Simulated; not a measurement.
# CH₃+ (singlet): correlated methods under varied settings

Aim: run CH₃+ (singlet) at one geometry under a spread of methods and options, and see what each costs and gives.

Method: the settings change from run to run; program: unnamed code, Gaussian basis.

15 further runs of the same task are left out: 4 that didn't finish, 11 set aside as unsound or not needed.

## 1. The geometry

The geometry is a PBE0/def2-TZVP stationary point (not a proven minimum) of the parent state, kept for this charge and spin.

4 atoms, charge 1, spin multiplicity 1.

Atoms are counted from 1 here; the program's logs count them from 0.

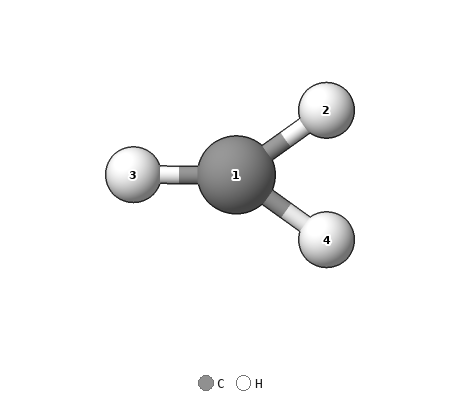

The structure; carbon grey, hydrogen white; atoms are numbered from 1 in the order of the file.

## 2. BCCD(T)/cc-pVTZ

Input file in.yaml:

```yaml
crystal:
  periodic: [false, false, false]
  atoms:
    - {symbol: C, position_ang: [0.000000, 0.000000, 0.054784]}
    - {symbol: H, position_ang: [0.000000, 0.683459, -0.895251]}
    - {symbol: H, position_ang: [0.000000, 0.000000, 1.137696]}
    - {symbol: H, position_ang: [0.000000, -0.683459, -0.895251]}
basis:
  gaussian: {orbitals: cc-pVTZ, point_charges: [{charge: 1.00, position_ang: [2.974, 0.144, -0.468]}]}
total_charge: 1
magnetization: {spin_polarized: false}
hamiltonian: {xc: {name: r2SCAN}}
correlation: {method: bccd_t, electrons: all}
scf: {lower_state_search: off}
output: {forces: true}
```

Launch:

```
$ dft run in.yaml --threads 1 --pin off --events-out ev --progress --plain --max-ram 2393MiB
```

Output, shortened:

```text
Functional definition: r2SCAN
  name "r2SCAN"
  cite "Furness, Kaplan, Ning, Perdew & Sun, J. Phys. Chem. Lett. 11, 8208 (2020) doi:10.1021/acs.jpclett.0c02405"
  cite "Furness, Kaplan, Ning, Perdew & Sun, J. Phys. Chem. Lett. 11, 9248 (2020) doi:10.1021/acs.jpclett.0c03077"
  parent r2scan
[...]
396 factors; integrals over basis functions are off by at most 1.4e-3 eV
[...]
mean field -1067.32833331 eV, -39.2235927881 hartree, gradient 2.1e-6 eV, S^2 0.000000; 0 other end points of the search recorded, 0 dependent functions left out
reference -1061.24876967 eV, -39.0001729452 hartree; 4, 4 occupied and 68, 68 virtual orbitals, 396 factors
second order -4.22414702 eV of doubles, -0.09557787 eV of singles
cycle   1  -4.72327659 eV  change   -4.0e-1 eV  update   4.1e-2
[...]
cycle   9  -4.88913561 eV  change    4.5e-6 eV  update   4.3e-6
perturbative correction -0.10917111 eV, -0.0040119644 hartree
[...]
Total energy: -1066.24707639 eV, -39.1838573293 hartree
Atom 0 at     0.000000     0.000000     0.054784 Å, force    -1.034250    -0.048623    -6.333614 eV/Å
Atom 1 at     0.000000     0.683459    -0.895251 Å, force    -0.142666     2.074960     3.125776 eV/Å
Atom 2 at     0.000000     0.000000     1.137696 Å, force    -0.046381    -0.011593     0.222141 eV/Å
Atom 3 at     0.000000    -0.683459    -0.895251 Å, force    -0.185409    -2.092778     3.145413 eV/Å
Dipole moment:    -0.100095    -0.006249    -0.063813 e Å
Checks for a lower state left out: starts, cluster_reference, orbital_swaps, neighbouring_geometries, increment
```

It took 4.8 s on 1 thread of Intel Xeon at 2.60GHz, shared host; peak memory 0.28 GiB.

From the report: correlation -4.9983 eV; largest double amplitude 0.05.

## 3. CCSDT(Q)/B on UHF/def2-SVP

Input file in.yaml:

```yaml
crystal:
  periodic: [false, false, false]
  atoms:
    - {symbol: C, position_ang: [0.000000, 0.000000, 0.054784]}
    - {symbol: H, position_ang: [0.000000, 0.683459, -0.895251]}
    - {symbol: H, position_ang: [0.000000, 0.000000, 1.137696]}
    - {symbol: H, position_ang: [0.000000, -0.683459, -0.895251]}
basis:
  gaussian: {orbitals: def2-SVP}
total_charge: 1
magnetization: {spin_polarized: true, initial_magnetization: 0}
correlation: {method: ccsdt_q_b, electrons: valence}
```

Launched as before.

Output, shortened:

```text
Functional definition: HF
  name "HF"
  cite "Fock, Z. Phys. 61, 126 (1930) doi:10.1007/BF01340294"
  parent pbe
[...]
515 factors; integrals over basis functions are off by at most 1.8e-7 eV
[...]
mean field -1064.79279130 eV, -39.1304133379 hartree, gradient 5.4e-6 eV, S^2 0.000000; 3 other end points of the search recorded, 0 dependent functions left out
determinant -1064.79279130 eV, -39.1304133379 hartree, with singles and doubles -1068.54382014 eV, -39.2682611052 hartree
determinant -1062.64767336 eV, -39.0515817074 hartree, with singles and doubles -1066.00064436 eV, -39.1748011191 hartree
1 core orbitals not correlated: weight in the atoms' cores, before any rotation towards them, 1.000 or more for the frozen orbitals, at most 0.000 for the correlated occupied ones
reference -1064.79279130 eV, -39.1304133379 hartree; 3, 3 occupied and 25, 25 virtual orbitals, 515 factors
second order -3.07921658 eV of doubles, -0.00000000 eV of singles
cycle   1  -3.55814964 eV  change   -4.8e-1 eV  update   4.6e-2
[...]
cycle  14  -3.80567979 eV  change    1.5e-7 eV  update   4.3e-8
perturbative correction -0.00247119 eV, -0.0000908147 hartree
Total energy: -1068.60094229 eV, -39.2703603054 hartree
```

Run time: 3 s. Hardware: 1 thread of Intel Xeon at 2.60GHz, shared host.

From the report: ⟨S²⟩ of the determinant 0.000 (pure singlet: 0.00); correlation -3.8082 eV; T1 0.006; largest double amplitude 0.06.

## 4. BCCD on RHF/6-31G*

in.yaml: that of step 3 with these lines changed.

```diff
@@ -8,5 +8,5 @@
 basis:
-  gaussian: {orbitals: def2-SVP}
+  gaussian: {orbitals: "6-31G*", fitting: {mean_field: def2-universal-jkfit}}
 total_charge: 1
-magnetization: {spin_polarized: true, initial_magnetization: 0}
-correlation: {method: ccsdt_q_b, electrons: valence}
+magnetization: {spin_polarized: false}
+correlation: {method: bccd, electrons: outside_noble_gas}
```

The command is unchanged.

Output, shortened:

```text
Functional definition: HF
  name "HF"
  cite "Fock, Z. Phys. 61, 126 (1930) doi:10.1007/BF01340294"
  parent pbe
[...]
129 factors; integrals over basis functions are off by at most 8.5e-2 eV
[...]
mean field -1065.43984557 eV, -39.1541921438 hartree, gradient 2.7e-6 eV, S^2 0.000000; 0 other end points of the search recorded, 0 dependent functions left out
1 core orbitals not correlated: weight in the atoms' cores, before any rotation towards them, 1.000 or more for the frozen orbitals, at most 0.000 for the correlated occupied ones
reference -1065.43984557 eV, -39.1541921438 hartree; 3, 3 occupied and 17, 17 virtual orbitals, 129 factors
second order -2.73771403 eV of doubles, -0.00000000 eV of singles
cycle   1  -3.18195745 eV  change   -4.4e-1 eV  update   4.3e-2
[...]
cycle   9  -3.34703069 eV  change    3.9e-7 eV  update   2.4e-6
Total energy: -1068.78687626 eV, -39.2771932529 hartree
```

It took 0.18 s on 1 thread of Intel Xeon at 2.60GHz, shared host.

From the report: correlation -3.3470 eV; largest double amplitude 0.07.

## 5. CCSD on RHF/def2-TZVP

in.yaml: that of step 4 with these lines changed.

```diff
@@ -8,5 +8,5 @@
 basis:
-  gaussian: {orbitals: "6-31G*", fitting: {mean_field: def2-universal-jkfit}}
+  gaussian: {orbitals: def2-TZVP, point_charges: [{charge: -0.50, position_ang: [4.373, -0.197, -0.554]}]}
 total_charge: 1
 magnetization: {spin_polarized: false}
-correlation: {method: bccd, electrons: outside_noble_gas}
+correlation: {method: ccsd, electrons: outside_noble_gas}
```

Launched as before.

Output, shortened:

```text
Functional definition: HF
  name "HF"
  cite "Fock, Z. Phys. 61, 126 (1930) doi:10.1007/BF01340294"
  parent pbe
[...]
347 factors; integrals over basis functions are off by at most 1.3e-3 eV
[...]
mean field -1067.61847070 eV, -39.2342551404 hartree, gradient 2.3e-6 eV, S^2 0.000000; 0 other end points of the search recorded, 0 dependent functions left out
1 core orbitals not correlated: weight in the atoms' cores, before any rotation towards them, 1.000 or more for the frozen orbitals, at most 0.000 for the correlated occupied ones
reference -1067.61847070 eV, -39.2342551404 hartree; 3, 3 occupied and 45, 45 virtual orbitals, 347 factors
second order -3.57783206 eV of doubles, -0.00000000 eV of singles
cycle   1  -4.04863249 eV  change   -4.7e-1 eV  update   4.3e-2
[...]
cycle   9  -4.22410835 eV  change    1.2e-6 eV  update   2.6e-6
Total energy: -1071.84257905 eV, -39.3894882590 hartree
```

Run time: 0.3 s. Hardware: 1 thread of Intel Xeon at 2.60GHz, shared host.

From the report: correlation -4.2241 eV; T1 0.006; largest double amplitude 0.05.

## 6. NEVPT4(SD)(2,2)/cc-pVDZ

Input file in.yaml:

```yaml
crystal:
  periodic: [false, false, false]
  atoms:
    - {symbol: C, position_ang: [0.000000, 0.000000, 0.054784]}
    - {symbol: H, position_ang: [0.000000, 0.683459, -0.895251]}
    - {symbol: H, position_ang: [0.000000, 0.000000, 1.137696]}
    - {symbol: H, position_ang: [0.000000, -0.683459, -0.895251]}
basis:
  gaussian: {orbitals: cc-pVDZ}
total_charge: 1
correlation: {method: fic_nevpt4_sd, electrons: outside_noble_gas, active_space: {window: {electrons: 2, orbitals: 2}}}
```

The command is unchanged.

Output:

```text
Functional definition: HF
  name "HF"
  cite "Fock, Z. Phys. 61, 126 (1930) doi:10.1007/BF01340294"
  parent pbe
  exchange = exact_x
  correlation = 0
260 factors; integrals over basis functions are off by at most 1.7e-3 eV
mean field evaluation 1: about -1065.2444 eV, gradient 1.3e1 eV
mean field evaluation 2: about -1065.2434 eV, gradient 1.3e1 eV
mean field evaluation 4: about -1065.7056 eV, gradient 7.4e-1 eV
mean field evaluation 8: about -1065.7083 eV, gradient 1.5e-6 eV
mean field -1065.70826669 eV, -39.1640564378 hartree, gradient 1.8e-6 eV, S^2 0.000000; 0 other end points of the search recorded, 0 dependent functions left out
reference -1065.70826669 eV, -39.1640564378 hartree; 4, 4 occupied and 25, 25 virtual orbitals, 260 factors
state -1066.24481947 eV, -39.1837743888 hartree
state -1066.24481947 eV, -39.1837743888 hartree; corrected -1069.43668027 eV, -39.3010731097 hartree
Total energy: -1069.43668027 eV, -39.3010731097 hartree
```

Run time: 0.33 s. Hardware: 1 thread of Intel Xeon at 2.60GHz, shared host.

From the report: 4 determinants; active occupations 1.97, 0.03.

## 7. All runs side by side

```
                                                      level         correlated  functions  energy (eV)    time
BCCD(T)/cc-pVTZ (beside a point charge, on r2SCAN orbitals)                all         72   -1066.2471   4.8 s
                                 CCSDT(Q)/B on UHF/def2-SVP            valence         29   -1068.6009     3 s
                                         BCCD on RHF/6-31G*  outside noble gas         21   -1068.7869  0.18 s
              CCSD on RHF/def2-TZVP (beside a point charge)  outside noble gas         49   -1071.8426   0.3 s
                                    NEVPT4(SD)(2,2)/cc-pVDZ  outside noble gas         29   -1069.4367  0.33 s
```

## 8. What came out

| quantity | value |
| --- | --- |
| runs | 5 |
| quickest | BCCD on RHF/6-31G*, 0.18 s |
| slowest | BCCD(T)/cc-pVTZ (beside a point charge, on r2SCAN orbitals), 4.8 s |

In words: Total energies in different bases, with other cores or another treatment of relativity can't be set against each other. BCCD(T)/cc-pVTZ (beside a point charge, on r2SCAN orbitals) took 27 times as long as BCCD on RHF/6-31G*; the jobs differ in more than the method.
